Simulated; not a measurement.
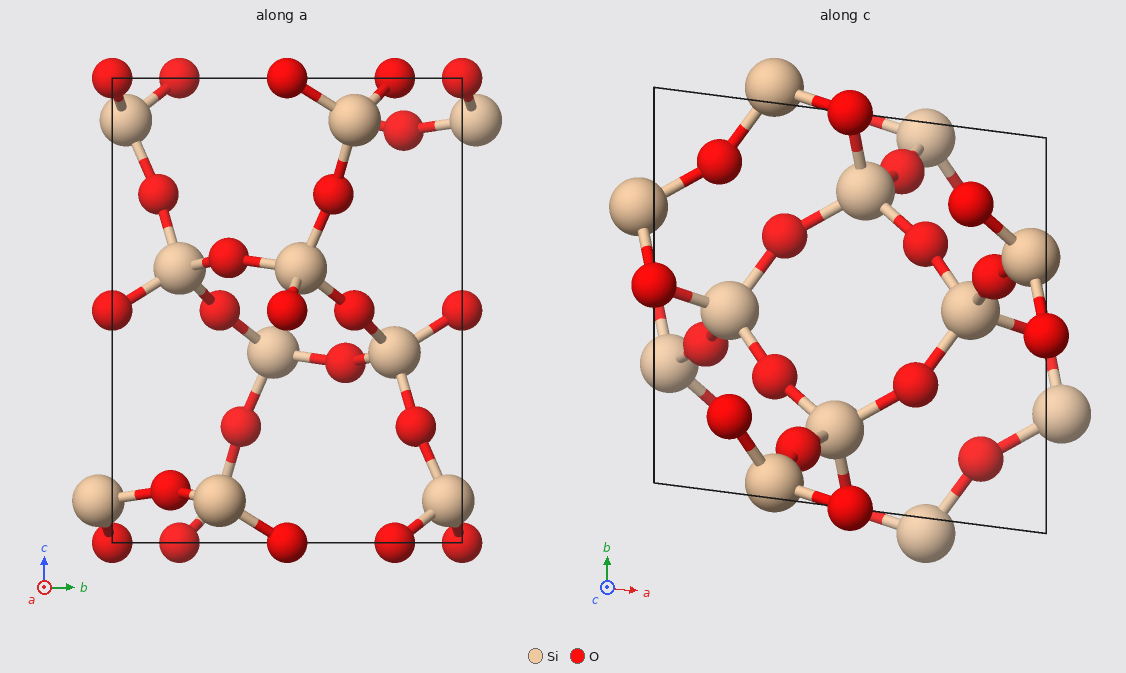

View along the a axis and along the c axis, drawn as a ball-and-stick model. The lines enclose the simulation cell; boundary atoms appear with their images.

Input for the calculation:
```yaml
crystal:
  lattice:
    - [4.508138421, -5.1273102223, 0.0]
    - [4.508138421, 5.1273102223, 0.0]
    - [0.0, 0.0, 8.9926986]
  atoms:
    - { symbol: Si, position: [0.30687689, 0.03930053, 0.90952002] }
    - { symbol: Si, position: [0.46069947, 0.19312311, 0.59047998] }
    - { symbol: Si, position: [0.03930053, 0.30687689, 0.09047998] }
    - { symbol: Si, position: [0.19312311, 0.46069947, 0.40952002] }
    - { symbol: Si, position: [0.96069947, 0.69312311, 0.90952002] }
    - { symbol: Si, position: [0.69312311, 0.96069947, 0.09047998] }
    - { symbol: Si, position: [0.80687689, 0.53930053, 0.59047998] }
    - { symbol: Si, position: [0.53930053, 0.80687689, 0.40952002] }
    - { symbol: O, position: [0.80781623, 0.80781623, 0.0] }
    - { symbol: O, position: [0.63209758, 0.86790242, 0.25] }
    - { symbol: O, position: [0.69218377, 0.69218377, 0.5] }
    - { symbol: O, position: [0.33314225, 0.66685775, 0.38700594] }
    - { symbol: O, position: [0.13209758, 0.36790242, 0.25] }
    - { symbol: O, position: [0.86790242, 0.63209758, 0.75] }
    - { symbol: O, position: [0.19218377, 0.19218377, 0.0] }
    - { symbol: O, position: [0.36790242, 0.13209758, 0.75] }
    - { symbol: O, position: [0.0, 0.5, 0.0] }
    - { symbol: O, position: [0.16685775, 0.83314225, 0.88700594] }
    - { symbol: O, position: [0.66685775, 0.33314225, 0.61299406] }
    - { symbol: O, position: [0.83314225, 0.16685775, 0.11299406] }
    - { symbol: O, position: [0.30781623, 0.30781623, 0.5] }
    - { symbol: O, position: [0.5, 0.0, 0.0] }
    - { symbol: O, position: [0.0, 0.5, 0.5] }
    - { symbol: O, position: [0.5, 0.0, 0.5] }
basis:
  ecutwfc: 500
kpoints:
  mp_grid: { grid: [4, 4, 4] }
hamiltonian:
  xc: r2scan
scf:
  occupations: { method: gaussian, width: 0.02 }
output:
  forces: true
  stress: true
  eigenvalues: true
  populations: true
```
Run as:
```sh
dft run input.yaml --threads 4 --pin off --max-ram 10240MiB --backend cpu --events-out ev --progress --plain --runs-dir out
```

Electronic-structure method: unnamed code, DFT r2SCAN, scalar-relativistic, plane waves, PAW. Parameters: an energy cutoff of 500 eV, Brillouin-zone sampling on a 4×4×4 mesh, Gaussian smearing of 0.02 eV, no spin polarisation.

What is the electronic character?

An insulator at this level, with a gap of 6.11 eV on the k-mesh (the true edges may lie between mesh points, so the gap can be somewhat smaller).

What is the pressure at this volume?

The computed pressure is 0.1 GPa, close to zero.

The structure was taken from a structure listed in the Materials Project. Earlier steps of the study, as a rule a relaxation of our own, may have changed the cell and positions, so they can lie some per cent off the listed ones. It was run through an electronic-structure code as a DFT input.

Timing: the r2SCAN single point behind this (24 atoms in its input) took 25 s of wall time on 4 threads of virtual AMD Turin (Zen 5), with a peak memory of 2.4 GiB. The host was shared, and the program was a development build.
